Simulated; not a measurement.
# Phonons of AlN

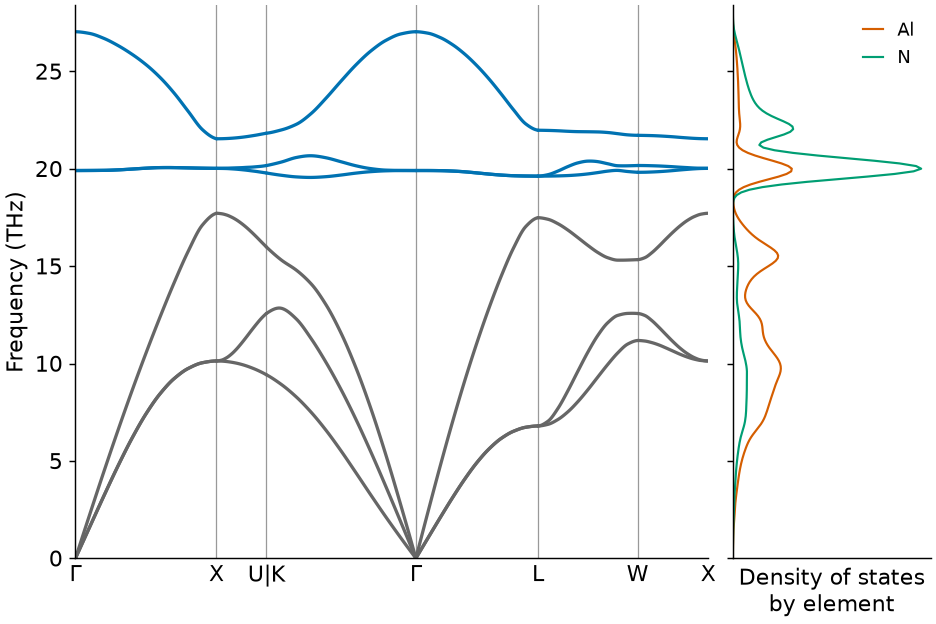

AlN in the cubic space group F4̄3m; a = 4.342 Å. Frequencies computed with LDA by density-functional perturbation theory on 4 × 4 × 4 wavevectors (a plane-wave cutoff of 420 eV and 8 × 8 × 8 k-points), at the computed lattice constants. Acoustic and optical branches have colours of their own. The density of states beside it is slightly smoothed.

Six branches are drawn, three for each of the two atoms of the primitive cell. The highest frequency on these lines is 27.04 THz, at Γ. Between 17.71 and 19.56 THz there are no modes; this gap parts the acoustic from the optical branches on these lines. The density of states peaks near 20.00 THz; half of all modes lie below 17.72 THz. Along Γ–X, for example, the two lowest branches coincide: they are the transverse acoustic pair, which reaches 10.13 THz at X. The slopes of the acoustic branches next to Γ give speeds of sound towards X of 6.9 km/s for the two transverse waves and 9.7 km/s for the longitudinal one. Close to Γ the long-range electric field of the longitudinal optical vibrations matters: towards X the highest mode starts at 27.04 THz, while without that field no zone-centre mode would lie above 19.91 THz.

| point | frequencies (THz) |
| --- | --- |
| Γ | 0.00 (3×), 19.91 (2×), 27.04 |
| X | 10.13 (2×), 17.71, 20.02 (2×), 21.54 |
| U, K | 9.43, 12.57, 15.99, 19.78, 20.16, 21.82 |
| L | 6.79 (2×), 17.49, 19.62 (2×), 21.98 |
| W | 11.18, 12.57, 15.33, 19.82, 20.17, 21.72 |

This is not the usual form of AlN, which has the space group P6₃mc.

Run time: 28 s on 4 threads of Arm Neoverse N1, shared host (DFPT phonons, LDA, AlN, 2 atoms, k-mesh 8×8×8, cutoff 420 eV, q-mesh 4×4×4).
